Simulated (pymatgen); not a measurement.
# X-ray and neutron powder patterns of EuTiO₃

EuTiO₃ in the cubic space group Pm3̄m, with a = 3.905 Å. Both patterns were computed from this one structure by kinematic theory, for Cu Kα₁ radiation (1.5406 Å) and neutrons of 1.5402 Å (nuclear scattering alone). The axis d doesn’t depend on the wavelength, so lines of the same planes stand at the same place.

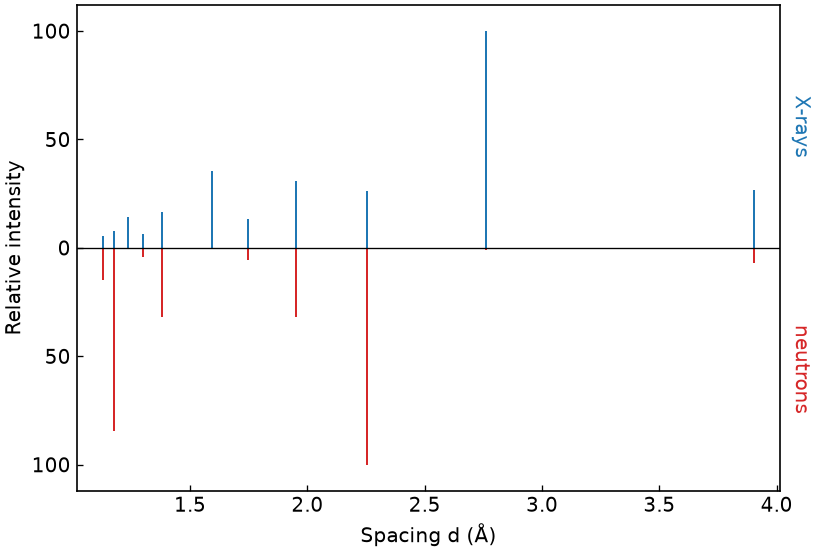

In the range that both cover, (110) (d = 2.761 Å) is the strongest line with X-rays and (111) (d = 2.255 Å) with neutrons. (311) goes from 8 % with X-rays to 85 % with neutrons. (110) goes from 100 % with X-rays to 1 % with neutrons. X-rays scatter from electrons, so Eu with 63 of them outweighs O with 8, and the atoms' scattering falls off towards small d. Neutrons scatter from nuclei, without such a fall-off, and with scattering lengths that have nothing to do with the number of electrons: 7.2 fm for Eu, −3.4 fm for Ti and 5.8 fm for O. The negative sign of Ti means a phase opposite to that of the other nuclei. The X-ray pattern was computed with B factors of 0.5 to 0.9 Å², the neutron pattern with B factors of 0.6 to 0.8 Å². Both patterns are scaled to their strongest line in the range shown; lines under about 1 % are missing.

Measured cost of the runs behind these results (pymatgen, EuTiO3), all on 1 thread of Arm Neoverse V2, shared host:

| run | wall time |
| --- | --- |
| X-ray powder pattern | 1.3 s |
| neutron powder pattern | 1.3 s |
